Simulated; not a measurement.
Single-point calculation of ZnInGaO₄

System: ZnInGaO₄ (R3m, 7 atoms in the cell).
Method: DFT, PBE, plane waves, PAW, no spin polarisation.

The structure derives from a Materials Project entry.

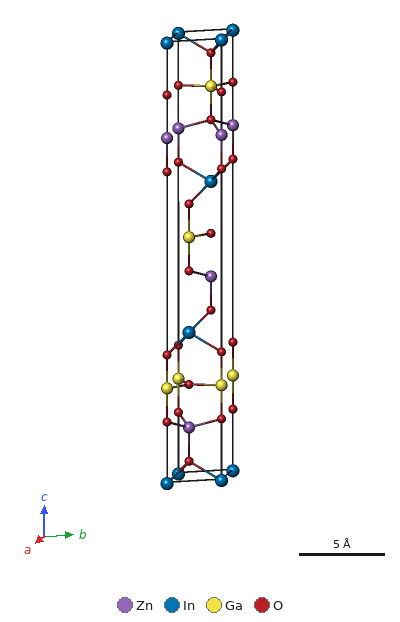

**Figure 1.** The input geometry (ball-and-stick view of the cell 3 times as large as that of the calculation, set on its symmetry axes, seen slightly off an axis).

## Input
```yaml
crystal:
  lattice:
    - [1.6944148682, 0.9782708803, 8.7929438764]
    - [-1.6944148682, 0.9782708803, 8.7929438764]
    - [0.0, -1.9565417606, 8.7929438764]
  atoms:
    - { symbol: Zn, position: [0.2188015287, 0.2188015287, 0.2188015287] }
    - { symbol: In, position: [0.0032062817, 0.0032062817, 0.0032062817] }
    - { symbol: Ga, position: [0.7869749338, 0.7869749338, 0.7869749338] }
    - { symbol: O, position: [0.2954581679, 0.2954581679, 0.2954581679] }
    - { symbol: O, position: [0.7111984659, 0.7111984659, 0.7111984659] }
    - { symbol: O, position: [0.1210550802, 0.1210550802, 0.1210550802] }
    - { symbol: O, position: [0.8633065418, 0.8633065418, 0.8633065418] }
basis:
  ecutwfc: 420
kpoints:
  mp_grid: { grid: [6, 6, 6] }
hamiltonian:
  xc: pbe
scf:
  occupations: { method: gaussian, width: 0.02 }
output:
  forces: true
  eigenvalues: true
  stress: true
```

Command:
```bash
dft run input.yaml --threads 2 --pin off --max-ram 5120MiB --backend cpu --events-out ev --progress --plain --runs-dir out
```

## What the program printed
```
basis.fft_grid_basis auto: the FFT boxes are laid along the combinations [[1, 0, -1], [0, 1, -1], [0, 0, 1]] of the cell's own vectors, 3.389, 3.389 and 9.008 Å long. The dense box has 24×24×64 points. Along the cell's own vectors, as sized, it would have 64×64×64, 7.11 times as many. Of the 6 symmetry operations that the crystal satisfies within crystal.symmetry.tolerance (time reversal apart; of a slab, those that keep its plane) the dense box along the cell's own vectors carries 6, and the one as laid loses 4 of those. basis.fft_grid_basis: typed keeps the cell's own vectors: state it where this run's energies or levels are differenced outside the engine with another run's, or held beside a run that keeps those vectors.
Engine: dft, x86_64-unknown-linux-gnu
Pseudopotentials: kind: paw
Pseudopotential: Zn, paw, valence charge 12, recommended cutoff 420 eV (normal), Zn.paw
Pseudopotential: In, paw, valence charge 13, recommended cutoff 420 eV (normal), In.paw
Pseudopotential: Ga, paw, valence charge 13, recommended cutoff 420 eV (normal), Ga.paw
Pseudopotential: O, paw, valence charge 6, recommended cutoff 420 eV (normal), O.paw
Functional definition: PBE
  parameter kappa = 0.804
  parameter beta = 0.06672455060314922
  exchange = pbe_x(kappa = kappa, mu = beta*pi^2/3)
  correlation = pbe_c(beta = beta)
Crystal: 7 atoms, lattice volume = 87.451 Å³
Basis set: ecut = 420 eV, 1733 PW (Γ), FFT grids on a1−a3, a2−a3, a3, exchange–correlation on 48×48×128 points (8 copies of the dense FFT grid, shifted against one another)
Bands: 38, of which v1, the nominal top of the filled ones, is band 31 counted from 1 (30 counted from 0)
Symmetry: 6 space group operations
Space group: R3m (ITA 160), of the structure as read, at distance tolerance 4.4e-5 Å
k-points: 32 of 216 (time reversal used)
Non-local potential: Zn, projectors of the file, l = 0: 2, l = 1: 2, l = 2: 3, l = 3: 1
Non-local potential: In, projectors of the file, l = 0: 2, l = 1: 2, l = 2: 2, l = 3: 2
Non-local potential: Ga, projectors of the file, l = 0: 2, l = 1: 2, l = 2: 3, l = 3: 1
Non-local potential: O, projectors of the file, l = 0: 2, l = 1: 2, l = 2: 1
PAW form: soft (Blöchl's): semilocal exchange-correlation on the pseudo side does not see the compensation charge
PAW one-centre angular grid: Zn, 590 points (default); XC on 64 Gauss nodes
PAW one-centre angular grid: In, 590 points (default); XC on 64 Gauss nodes
PAW one-centre angular grid: Ga, 590 points (default); XC on 64 Gauss nodes
PAW one-centre angular grid: O, 110 points (default); XC on 64 Gauss nodes
Initial density: superposition of atomic densities (neutral atoms: chi_scale 0, normalization atom), corrected by the library's trained network
Initial wavefunctions: pseudopotential atomic-orbital guess
Functional: x = pbe(κ = 0.804, μ = 0.2195149727645171), c = pbe(β = 0.06672455060314922)
SCF iter   1: F=—  HF=-14971.046389 eV  |F-HF|=—  |Δ(HF+E_count)|=         —  Δρ=1.98e-3  dr2=8.74e-3  ethr=1.77e-3  ⟨swp⟩=6.2  Hψ=4693  notcnv=0
preconditioner: auto → Resta (q_TF=auto, 2.576 Å⁻¹)  ε∞=5.2  [insulator: Δε(μ)=1.051 eV  Ē_g=15.203 eV  σ=0.020 eV  W_gap=1.00  n_scr=30 (ndim 8)  ℏωp=31.3 eV  f_vac=0.054  D(μ)=0.00/eV (n_scr^D=0)  ε∞_Penn≈5.2]
SCF iter   2: F=—  HF=-14971.046169 eV  |F-HF|=—  |Δ(HF+E_count)|=   2.20e-4  Δρ=9.72e-4  dr2=2.38e-3  ethr=1.41e-5  ⟨swp⟩=2.1  Hψ=2165  notcnv=0  defer=56
SCF iter   3: F=—  HF=-14971.045873 eV  |F-HF|=—  |Δ(HF+E_count)|=   2.96e-4  Δρ=5.79e-4  dr2=6.23e-4  ethr=3.84e-6  ⟨swp⟩=2.0  Hψ=1872  notcnv=0  defer=24
automatic band count: iteration 3 solves 37 bands in place of 38: the levels show a gap, and the empty bands left out lie too high to hold charge; the band table lists the bands solved (type scf.n_extra_bands for more)
SCF iter   4: F=—  HF=-14971.045741 eV  |F-HF|=—  |Δ(HF+E_count)|=   1.32e-4  Δρ=1.72e-4  dr2=2.62e-5  ethr=1.01e-6  ⟨swp⟩=2.1  Hψ=1677  notcnv=0  defer=24
SCF iter   5: F=—  HF=-14971.045748 eV  |F-HF|=—  |Δ(HF+E_count)|=   7.42e-6  Δρ=8.86e-5  dr2=6.63e-6  ethr=4.22e-8  ⟨swp⟩=2.0  Hψ=1682  notcnv=0  defer=24
SCF iter   6: F=—  HF=-14971.045748 eV  |F-HF|=—  |Δ(HF+E_count)|=   7.13e-7  Δρ=4.23e-5  dr2=1.37e-6  ethr=1.07e-8  ⟨swp⟩=2.0  Hψ=1808  notcnv=0  defer=24
SCF iter   7: F=—  HF=-14971.045748 eV  |F-HF|=—  |Δ(HF+E_count)|=   4.96e-8  Δρ=1.41e-5  dr2=1.92e-7  ethr=2.21e-9  ⟨swp⟩=2.0  Hψ=1690  notcnv=0  defer=24
SCF iter   8: F=-14971.045748 eV  HF=-14971.045748 eV  |F-HF|=2.68e-8  |Δ(HF+E_count)|=   1.88e-7  Δρ=9.39e-6  dr2=7.09e-8  ethr=1.61e-10  ⟨swp⟩=6.4  Hψ=4690  notcnv=0
SCF 1 converged in 8 iterations: F = -14971.045748 eV  dr2 = 7.09e-8
  greatest PAW one-centre occupation: 0.997 electrons in one spin orbital (limit 2), on the Ga atom at site 2 (counted from 0), in its partial waves of l = 2
SCF converged after 8 iterations
Free energy (F): -14971.045748 eV
Harris-Foulkes:  -14971.045748 eV  (|F-HF|=2.68e-8)
Internal energy: -14971.045748 eV  (E = F + TS)
E sigma→0 (E₀):  -14971.045748 eV
Fermi energy:    7.895344 eV
--- Per-component energies (eV) ---
  E_band       = -30.929015
  E_kinetic    = 1187.430115
  E_local      = -5999.544451  (includes V_loc(G=0)·N_el)
  E_nonlocal   = 1615.875904
  E_hartree    = 2515.603824
  E_xc         = -710.298172
  E_vxc        = -578.419300  (∫ρ·V_xc dr)
  E_paw        = -8624.001493  (= ΣΔE_a)
  E_vpaw       = -1287.486126  (= ΣTr[D̂ρ^β])
  E_aug_tail   = 0.009263  (compensation charges beyond the density's cutoff)
  E_ewald      = -4956.120738
  E_smearing   = -0.000000  (= −TS)
  E_closure    = -0.000000  (closes the sum)
  Σ components = -14971.045748   (vs F -14971.045748, Δ=0.00e0)
--- Forces (eV/Å), atoms counted from 1 ---
  atom   1  Zn     0.00000000    -0.00000000    -0.00715537
  atom   2  In     0.00000000     0.00000000    -0.00279548
  atom   3  Ga     0.00000000     0.00000000     0.01057090
  atom   4  O      0.00000000    -0.00000000     0.00704236
  atom   5  O      0.00000000     0.00000000     0.00091883
  atom   6  O      0.00000000     0.00000000    -0.00389663
  atom   7  O      0.00000000    -0.00000000    -0.00465386
  max |Σ_I F_I| component: 3.08e-5 eV/Å
--- Stress (GPa, compression-positive) ---
       -4.287358       0.000000       0.000000
        0.000000      -4.287358      -0.000000
        0.000000      -0.000000      -4.286978
  P = ⅓ Tr σ = -4.2872 GPa (-42.872 kbar)
--- Band table (eV; the first three rows and the last of 32) ---
  k-point 0: bands = ["-10.8097", "-9.9590", "-9.4163", "-9.0263", "-5.9599", "-5.9599", "-5.6062", "-5.6062", "-5.2920", "-5.2304", "-5.2304", "-5.0180", "-4.9420", "-4.9420", "2.5258", "2.5720", "2.5720", "2.7176", "3.4613", "3.4613", "4.0145", "5.1022", "5.1022", "5.2363", "6.2086", "6.2086", "6.7188", "6.7188", "6.9674", "7.3969", "7.3969", "8.3932", "11.5138", "12.1451", "13.1696", "17.4057", "17.4057"]
  k-point 1: bands = ["-10.6614", "-9.8334", "-9.3632", "-9.1285", "-5.9121", "-5.9111", "-5.6269", "-5.6090", "-5.3280", "-5.1629", "-5.0938", "-5.0043", "-4.9446", "-4.8155", "2.2966", "2.5472", "2.6606", "2.8683", "3.2123", "3.4540", "3.5958", "4.6845", "4.7899", "5.1298", "5.7402", "5.9107", "6.3047", "6.7125", "6.7486", "7.0957", "7.2126", "9.9139", "11.9097", "12.6633", "14.0377", "16.3385", "17.1378"]
  k-point 2: bands = ["-10.3419", "-9.6386", "-9.3126", "-9.1912", "-5.8130", "-5.7436", "-5.6673", "-5.6151", "-5.3098", "-5.1248", "-5.0961", "-4.9524", "-4.8728", "-4.4090", "1.3807", "2.5359", "2.7213", "2.8286", "3.1982", "3.2955", "3.4706", "4.0884", "4.2504", "4.5917", "4.8734", "5.3618", "5.9321", "6.5650", "6.5849", "6.9838", "7.0431", "11.8952", "12.5085", "13.3582", "15.0283", "15.7129", "16.0490"]
  k-point 31: bands = ["-10.7922", "-10.0179", "-9.3870", "-9.0063", "-5.9599", "-5.9599", "-5.6062", "-5.6062", "-5.3317", "-5.2304", "-5.2304", "-4.9869", "-4.9420", "-4.9420", "2.3041", "2.5722", "2.5722", "3.0272", "3.4628", "3.4628", "3.9201", "5.0885", "5.0885", "5.7691", "5.9492", "6.2465", "6.2465", "6.6952", "6.6952", "7.3955", "7.3955", "9.7921", "10.1438", "12.4239", "13.4327", "17.4153", "17.4153"]
```

## Key numbers

| quantity | value |
| --- | --- |
| outcome | converged |
| space group (tolerance 0.01 Å) | R3m (160) |
| electrons treated | 62 |
| free energy | −14971.0457 eV |
| Fermi energy | 7.895 eV |
| gap on the k-point mesh | 1.00 eV |
| pressure | −4.29 GPa |
| largest force (length of the vector) | 0.011 eV/Å |
| hardware | 2 threads of Intel Xeon @ 2.70GHz, 189 GiB of memory available, shared host |
| wall time | 5.8 s (CPU time 11 s) |
| peak memory | 0.43 GiB |

## Remarks

Settings chosen away from the usual ones: kpoints.mp_grid.grid set to [6, 6, 6] (from [12, 12, 12]). These settings are looser than, or depart from, a standard set-up, so the numbers are not reference values for this system.
